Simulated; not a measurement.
# Ca3GeO (Pm-3m): a soft mode frozen in, part 2 of 3

Which phase does Ca3GeO (Pm-3m) fall into along its unstable mode, and how much energy does it gain?

DFT PBEsol, scalar-relativistic, plane waves, PAW; PAW set soft_1.

So far, highest frequency on the path or at a solved wavevector (cm⁻¹): step 2 (the dispersion) 423. Also lowest frequency on the path (cm⁻¹): step 2 -40.3.

## Step 4: The mode frozen in, largest atomic shift 0.22 Å

The atoms are moved along the unstable eigenvector, the largest shift by 0.22 Å, with the cell fixed.

input.yaml

```yaml
crystal:
  lattice:
    - [4.6696542731, 4.6696542731, 0.0]
    - [4.6696542731, 0.0, 4.6696542731]
    - [4.6696542731, 0.0, -4.6696542731]
  atoms:
    - { symbol: Ca, position: [0.5, -0.0235563478, -0.0235563478] }
    - { symbol: Ca, position: [0.5, 0.5235563478, 0.5235563478] }
    - { symbol: Ca, position: [0.5, 0.0235563478, 0.4764436522] }
    - { symbol: Ca, position: [0.5, 0.4764436522, 0.0235563478] }
    - { symbol: Ca, position: [0.0, 0.5, 0.0] }
    - { symbol: Ca, position: [0.0, 0.0, 0.5] }
    - { symbol: Ge, position: [0.0, 0.0, 0.0] }
    - { symbol: Ge, position: [0.0, 0.5, 0.5] }
    - { symbol: O, position: [0.5, 0.25, 0.75] }
    - { symbol: O, position: [0.5, 0.75, 0.25] }
kpoints:
  mp_grid: { grid: [8, 8, 8] }
hamiltonian:
  xc: pbesol
  pseudopotentials: { kind: paw, paw: { folder: soft_1 }, xc_functional: pbe }
scf:
  occupations: { method: methfessel_paxton, width: 0.2 }
output:
  forces: true
  stress: true
  eigenvalues: true
```

Run with:

```bash
> dft run input.yaml --threads 4 --pin off --max-ram 10240MiB --backend cpu --events-out ev --progress --plain --runs-dir out
```

Numbers of over 12 decimals in the logs are rounded to 6 here.

The log of the run:

```text
[...]
Crystal: 10 atoms, lattice volume = 203.650 Å³
Basis set: ecut = 420 eV, 3943 PW (Γ), exchange–correlation on 90×90×90 points (8 copies of the dense FFT grid, shifted against one another)
Bands: 60, of which v1, the nominal top of the filled ones, is band 50 counted from 1 (49 counted from 0)
Symmetry: 16 space group operations
[...]
k-points: 59 of 512
[...]
k-point 0: bands = [... 46 lower, 7.8803, 9.3402, 9.3402, 9.3647, 9.3664, 9.3750, 10.1038, 10.1038, ... 6 higher]
  k-point 1: bands = [... 46 lower, 7.8498, 8.7951, 8.8281, 8.8486, 9.8340, 9.8366, 10.2822, 10.3126, ... 6 higher]
  k-point 2: bands = [... 46 lower, 7.8056, 8.0612, 8.3925, 8.4120, 10.1278, 10.1377, 10.6177, 10.7530, ... 6 higher]
  k-point 58: bands = [... 46 lower, 7.1504, 8.2586, 8.4882, 8.4882, 10.5334, 10.6783, 11.2612, 11.4697, ... 6 higher]
[key lines of the parts left out:]
SCF converged after 10 iterations
Free energy (F): -20402.339081 eV
Fermi energy:    9.355957 eV
P = ⅓ Tr σ = 0.0672 GPa (0.672 kbar)
```

Wall time 11 s (4 threads of Intel Xeon Platinum 8488C (Sapphire Rapids), shared host); peak memory 0.93 GiB.

Numbers from this step:

- pressure: 0.06724 GPa
- energy from the undistorted cell: -1.232 meV/atom

The energy, extrapolated to zero smearing, is -1.23 meV/atom against the undistorted cell.

The run ends at a pressure of 0.07 GPa, with forces up to 0.0046 eV/Å.

## Step 5: Energy along the mode, all amplitudes (two of the runs are shown above)

An imaginary frequency means negative curvature, so the energy should fall and then rise again as anharmonic terms take over.

Numbers from this step:

* depth at the lowest point sampled: 1.232 meV/atom
* largest atomic shift at that point: 0.22 Å

The energy from the parent by largest atomic shift:

| largest atomic shift (Å) | energy from the parent (meV/atom) |
| --- | --- |
| 0.000 | 0 |
| 0.040 | -0.074 |
| 0.080 | -0.281 |
| 0.140 | -0.747 |
| 0.220 | -1.23 |
| 0.320 | -0.201 |
| 0.450 | 8.26 |

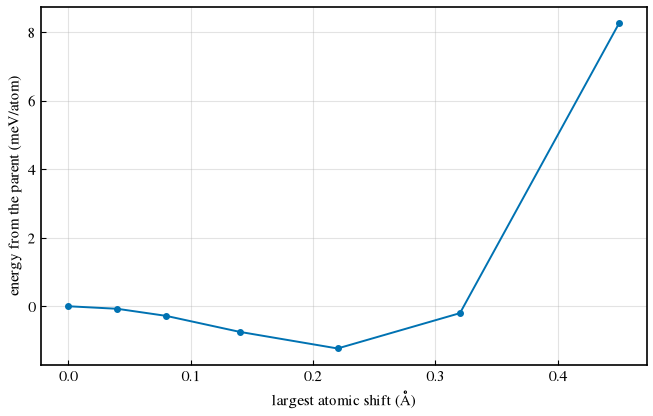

Energy from the parent against largest atomic shift.

Displacement at unit largest shift by atom:

```
atom  x (Å)  y (Å)  z (Å)  size
 Ca1  -1.00   0.00   0.00  1.00
 Ca2   1.00   0.00   0.00  1.00
 Ca3   0.00   0.00   1.00  1.00
 Ca4   0.00   0.00  -1.00  1.00
 Ca5   0.00   0.00   0.00  0.00
 Ca6   0.00   0.00   0.00  0.00
 Ge7   0.00   0.00   0.00  0.00
 Ge8   0.00   0.00   0.00  0.00
  O9   0.00   0.00   0.00  0.00
 O10   0.00   0.00   0.00  0.00
```

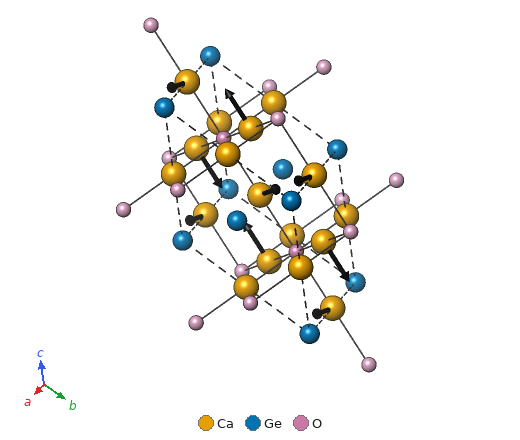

Displacement at unit largest shift as arrows, the longest 1 Å. Some periodic images of atoms are drawn too.

The lowest of the steps tried is at 0.22 Å, 1.23 meV/atom below the parent; the bottom of the well need not coincide with a step.

## Step 6: Relaxing from the distorted cell

Starting from the lowest point found, all atoms and the cell are let go, so that strain and other modes of the same symmetry can join in.

input.yaml, as its differences from that of step 4:

```diff
@@ -27 +27,6 @@
   eigenvalues: true
+relax:
+  adjacent_minimum: "off"
+  f_tol: 0.002
+  max_steps: 120
+  cell: { stress_tol: 0.03 }
```

The log of the run:

```text
[...]
Crystal: 10 atoms, lattice volume = 203.650 Å³
Basis set: ecut = 420 eV, 3943 PW (Γ), exchange–correlation on 90×90×90 points (8 copies of the dense FFT grid, shifted against one another)
Bands: 60, of which v1, the nominal top of the filled ones, is band 50 counted from 1 (49 counted from 0)
Symmetry: 16 space group operations
[...]
k-points: 59 of 512
[...]
SCF iter   1: F=—  HF=-20407.472950 eV  |F-HF|=—  |Δ(HF+E_count)|=         —  Δρ=1.11e-1  dr2=2.66e1  ethr=3.10e-3  ⟨swp⟩=10.4  Hψ=15788  notcnv=0
[...]
SCF iter  10: F=-20402.339081 eV  HF=-20402.339081 eV  |F-HF|=1.25e-8  |Δ(HF+E_count)|=   5.05e-7  S|Δr|=    0.00e0  Δρ=4.26e-6  dr2=3.76e-8  ethr=1.00e-10  ⟨swp⟩=11.6  Hψ=18437  notcnv=0
SCF 1 converged in 10 iterations: F = -20402.339081 eV  dr2 = 3.76e-8
[...]
relax step   1: F+E_penalty+E_count = -20402.33908135 eV  Δ(F+E_penalty+E_count) = +0.000e0 eV  max|allowed force component| = 4.634e-3 eV/Å  Δτ_max = 0.0000 Å  P = +0.067 GPa  Ω = 203.650 Å³  (10 SCF iters, dr2 threshold 1.00e-7 eV, accepted)
Crystal: 10 atoms, lattice volume = 203.894 Å³
Basis set: ecut = 420 eV, 3967 PW (Γ), exchange–correlation on 90×90×90 points (8 copies of the dense FFT grid, shifted against one another)
[...]
SCF iter   5: F=-20402.339643 eV  HF=-20402.339643 eV  |F-HF|=1.05e-7  |Δ(HF+E_count)|=   2.24e-7  S|Δr|=    0.00e0  Δρ=5.69e-6  dr2=1.58e-7  ethr=2.54e-10  ⟨swp⟩=4.0  Hψ=10487  notcnv=0
SCF 2 converged in 5 iterations: F = -20402.339643 eV  dr2 = 1.58e-7
relax step   2: F+E_penalty+E_count = -20402.33964258 eV  Δ(F+E_penalty+E_count) = -5.612e-4 eV  max|allowed force component| = 5.895e-3 eV/Å  Δτ_max = 0.0032 Å  P = -0.011 GPa  Ω = 203.894 Å³  energy of the carried Pulay correction = -1.090e-4 eV  (5 SCF iters, dr2 threshold 2.54e-7 eV, accepted)
Crystal: 10 atoms, lattice volume = 203.827 Å³
[...]
SCF iter   7: F=-20402.339767 eV  HF=-20402.339767 eV  |F-HF|=7.46e-10  |Δ(HF+E_count)|=   1.46e-9  S|Δr|=    0.00e0  Δρ=5.85e-7  dr2=1.16e-9  ethr=2.17e-12  ⟨swp⟩=4.0  Hψ=9961  notcnv=0
SCF 3 converged in 7 iterations: F = -20402.339767 eV  dr2 = 1.16e-9
relax step   3: F+E_penalty+E_count = -20402.33976664 eV  Δ(F+E_penalty+E_count) = -1.241e-4 eV  max|allowed force component| = 4.648e-3 eV/Å  Δτ_max = 0.0043 Å  P = +0.012 GPa  Ω = 203.827 Å³  energy of the carried Pulay correction = -7.912e-5 eV  (7 SCF iters, dr2 threshold 2.17e-9 eV, accepted)
[...]
relax step   4: F+E_penalty+E_count = -20402.33953900 eV  Δ(F+E_penalty+E_count) = +2.276e-4 eV  max|allowed force component| = 9.106e-3 eV/Å  Δτ_max = 0.0271 Å  P = +0.010 GPa  Ω = 203.900 Å³  energy of the carried Pulay correction = -1.115e-4 eV  (9 SCF iters, dr2 threshold 1.35e-9 eV, rejected (line search))
[...]
relax step   5: F+E_penalty+E_count = -20402.33983857 eV  Δ(F+E_penalty+E_count) = -7.192e-5 eV  max|allowed force component| = 8.498e-4 eV/Å  Δτ_max = 0.0085 Å  P = +0.001 GPa  Ω = 203.882 Å³  energy of the carried Pulay correction = -1.036e-4 eV  (10 SCF iters, accepted)
[...]
relax step   6: F+E_penalty+E_count = -20402.33983860 eV  Δ(F+E_penalty+E_count) = -3.703e-8 eV  max|allowed force component| = 5.933e-5 eV/Å  Δτ_max = 0.0020 Å  P = -0.000 GPa  Ω = 203.889 Å³  energy of the carried Pulay correction = -1.067e-4 eV  (8 SCF iters, accepted)
[...]
SCF iter   4: F=-20402.339940 eV  HF=-20402.339940 eV  |F-HF|=3.64e-12  |Δ(HF+E_count)|=  4.73e-10  S|Δr|=    0.00e0  Δρ=1.49e-7  dr2=2.94e-11  ethr=1.00e-12  ⟨swp⟩=3.4  Hψ=12271  notcnv=0
SCF 7 converged in 4 iterations: F = -20402.339940 eV  dr2 = 2.94e-11
relax step   7: F+E_penalty+E_count = -20402.33993964 eV  Δ(F+E_penalty+E_count) = -1.010e-4 eV  max|allowed force component| = 5.860e-5 eV/Å  Δτ_max = 0.0000 Å  P = +0.001 GPa  Ω = 203.889 Å³  stress off target by 4.08e-3 GPa  SCF on the basis re-selected at this cell (its energy is not comparable with the rows above)  (4 SCF iters)
basis re-selected at this cell: Δ(F+E_penalty+E_count) = -1.010e-4 eV, ΔP = +0.001 GPa vs the last step (what re-selecting the basis moved, of the pressure what is left beyond the Pulay correction that the steps carried, after the strain that the cell walked since its last selection, with what the two solves' SCF thresholds leave and, on support functions, any second-order correction that the steps lacked; it is no m [...]
SCF converged after 4 iterations
[...]
Free energy (F): -20402.339940 eV
[...]
Internal energy: -20402.340583 eV  (E = F + TS)
E sigma→0 (E₀):  -20402.340100 eV
Entropy (-TS):   0.000643 eV (0.064 meV/atom)
Fermi energy:    9.338390 eV
[...]
--- Forces (eV/Å), atoms counted from 1 ---
  atom   1  Ca     0.00005860     0.00000000     0.00000000
  atom   2  Ca    -0.00005860    -0.00000000    -0.00000000
  atom   3  Ca     0.00000000     0.00000000    -0.00005860
  atom   4  Ca     0.00000000    -0.00000000     0.00005860
  atom   5  Ca     0.00000000     0.00000000    -0.00000000
  atom   6  Ca     0.00000000    -0.00000000     0.00000000
  atom   7  Ge    -0.00000000    -0.00000000     0.00000000
  atom   8  Ge    -0.00000000     0.00000000    -0.00000000
  atom   9  O      0.00000000     0.00000000     0.00000000
  atom  10  O      0.00000000     0.00000000     0.00000000
  max |Σ_I F_I| component: 6.51e-18 eV/Å
--- Stress (GPa, compression-positive) ---
       -0.000465      -0.000000       0.000000
       -0.000000       0.004082       0.000000
        0.000000       0.000000      -0.000465
  P = ⅓ Tr σ = 0.0011 GPa (0.011 kbar)
--- Band table (eV; the first three rows and the last of 59) ---
  k-point 0: bands = [... 46 lower, 7.8679, 9.3200, 9.3207, 9.3207, 9.3574, 9.3647, 10.1019, 10.1019, ... 6 higher]
  k-point 1: bands = [... 46 lower, 7.8355, 8.7710, 8.8177, 8.8284, 9.8097, 9.8316, 10.2738, 10.3050, ... 6 higher]
  k-point 2: bands = [... 46 lower, 7.7905, 8.0461, 8.3825, 8.3920, 10.1128, 10.1343, 10.6001, 10.7373, ... 6 higher]
  k-point 58: bands = [... 46 lower, 7.1434, 8.2249, 8.4889, 8.4889, 10.5204, 10.6876, 11.2612, 11.4394, ... 6 higher]
--- Relaxed structure (6 steps of the walk, 5 accepted, 1 SCFs on fresh bases) ---
  F+E_penalty+E_count = -20402.33993964 eV   max|allowed force component| = 5.860e-5 eV/Å   (the final SCF, on the basis selected at the relaxed cell)
  cell:  # Å, volume = 203.8892 Å³
    - [4.665221, 4.684031, 0.0]
    - [4.665221, 0, 4.665221]
    - [4.665221, 0, -4.665221]
  atoms:
    - { symbol: Ca, position: [0.5, -0.025483, -0.025483] }
    - { symbol: Ca, position: [0.5, 0.525483, 0.525483] }
    - { symbol: Ca, position: [0.5, 0.025483, 0.474517] }
    - { symbol: Ca, position: [0.5, 0.474517, 0.025483] }
    - { symbol: Ca, position: [0, 0.500000, 0.0] }
    - { symbol: Ca, position: [0, 0.0, 0.500000] }
    - { symbol: Ge, position: [0, 0, 0] }
    - { symbol: Ge, position: [0, 0.500000, 0.500000] }
    - { symbol: O, position: [0.5, 0.25, 0.75] }
    - { symbol: O, position: [0.5, 0.75, 0.25] }
```

Wall time 60 s (4 threads); peak memory 0.98 GiB.

Step by step:

```
step  energy less that of the first step (eV)  largest force component (eV/Å)  pressure (GPa)  volume (Å³)
   1                                   0.0000                          0.0046            0.07       203.65
   2                                  -0.0006                          0.0059           -0.01       203.89
   3                                  -0.0007                          0.0046            0.01       203.83
   4                                  -0.0005                          0.0091            0.01       203.90
   5                                  -0.0008                          0.0008            0.00       203.88
   6                                  -0.0008                          0.0001            0.00       203.89
  7*                                  -0.0009                          0.0001            0.00       203.89
```

Relaxation steps marked * repeat the geometry before them on a plane-wave basis chosen anew for their cell, so energy and pressure can jump there. Relaxation step 4 was tried and not accepted.

Forces are held to the 16 operations that the run works with; a distortion that breaks them can't arise in this run.

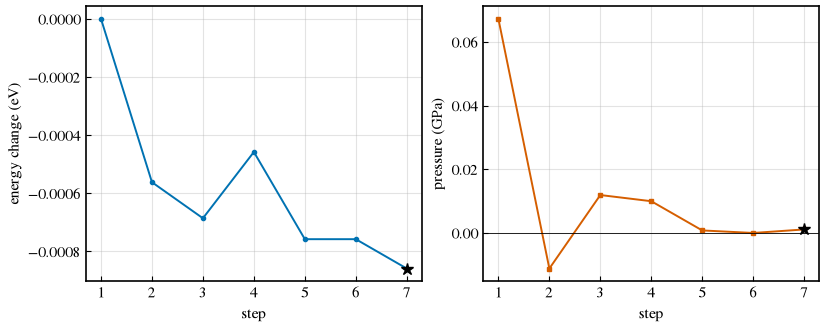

Energy and pressure along the relaxation. Stars mark steps on a basis chosen anew.

| conventional cell, symmetrised | before | after | change |
| --- | --- | --- | --- |
| a (Å) | 6.604 | 6.598 | -0.1 % |
| b (Å) | 6.604 | 6.598 | -0.1 % |
| c (Å) | 9.339 | 9.368 | +0.3 % |
| volume (Å³/atom) | 20.36 | 20.39 | +0.1 % |

The atoms that moved most (Å, as changes of fractional coordinates times the final cell):

```
atom      dx     dy      dz  length
 Ca2   0.018  0.000   0.000   0.018
 Ca1  -0.018  0.000   0.000   0.018
 Ca3   0.000  0.000   0.018   0.018
 Ca4   0.000  0.000  -0.018   0.018
```

This step gave:

* pressure: 0.001051 GPa
* volume per atom: 20.39 Å³
* gap on the k-mesh: 0.03662 eV

The distorted start has space group I4/mcm; the relaxation ends in I4/mcm.

## Step 7: The new phase in its own primitive cell

The relaxed structure is symmetrised, reduced to its primitive cell and relaxed tightly, as its phonons need.

input.yaml, the sections that differ from step 6:

```yaml
crystal:
  lattice:
    - [-3.2988093533, 3.2988093533, 4.6840306893]
    - [3.2988093533, -3.2988093533, 4.6840306893]
    - [3.2988093533, 3.2988093533, -4.6840306893]
  atoms:
    - { symbol: Ca, position: [0.7754826536, 0.2754826536, 0.0509653072] }
    - { symbol: Ca, position: [0.2245173464, 0.7245173464, 0.9490346928] }
    - { symbol: Ca, position: [0.2754826536, 0.2245173464, 0.5] }
    - { symbol: Ca, position: [0.7245173464, 0.7754826536, 0.5] }
    - { symbol: Ca, position: [0.75, 0.75, 0.0] }
    - { symbol: Ca, position: [0.25, 0.25, 0.0] }
    - { symbol: Ge, position: [0.75, 0.25, 0.5] }
    - { symbol: Ge, position: [0.25, 0.75, 0.5] }
    - { symbol: O, position: [0.0, 0.0, 0.0] }
    - { symbol: O, position: [0.5, 0.5, 0.0] }
relax:
  adjacent_minimum: "off"
  f_tol: 0.001
  max_steps: 60
  cell: { stress_tol: 0.01 }
# kpoints, hamiltonian, scf, output: as in step 6
```

The log of the run:

```text
[...]
Crystal: 10 atoms, lattice volume = 203.889 Å³
Basis set: ecut = 420 eV, 3967 PW (Γ), exchange–correlation on 90×90×90 points (8 copies of the dense FFT grid, shifted against one another)
Bands: 60, of which v1, the nominal top of the filled ones, is band 50 counted from 1 (49 counted from 0)
Symmetry: 16 space group operations
[...]
k-points: 59 of 512
[...]
- { symbol: Ca, position: [0.275483, 0.224517, 0.500000] }
    - { symbol: Ca, position: [0.724517, 0.775483, 0.5] }
    - { symbol: Ca, position: [0.750000, 0.750000, 0.0] }
    - { symbol: Ca, position: [0.250000, 0.250000, 0.0] }
    - { symbol: Ge, position: [0.75, 0.250000, 0.500000] }
    - { symbol: Ge, position: [0.250000, 0.75, 0.500000] }
    - { symbol: O, position: [0.0, 0.0, 0.0] }
    - { symbol: O, position: [0.500000, 0.500000, 0.0] }
[key lines of the parts left out:]
SCF converged after 6 iterations
Free energy (F): -20402.339940 eV
Fermi energy:    9.338390 eV
P = ⅓ Tr σ = 0.0011 GPa (0.011 kbar)
```

It took 18 s on 4 threads; peak memory 0.96 GiB.

Little changed from the start: no atom moved by 0.005 Å and no cell edge by 0.1 %.

This step gave:

```
gap on the k-mesh  : 0.03663 eV
direct gap on mesh : 0.03663 eV
```

The largest force component left is 0.042 meV/Å and the pressure is 0.001 GPa, within the tolerances set. The cell now holds 20.39 Å³/atom.

(Part 2 of 3 ends here.)

[Logs are printed without paths, hosts, clocks, repeated set-up lines and the standing remarks that a program may print on its own settings, such as how far it seeks lower states.]

[Hosts, paths, dates, database ids (printed as entryN), source tags and the programs' standing remarks are cut or masked in the printed files.]
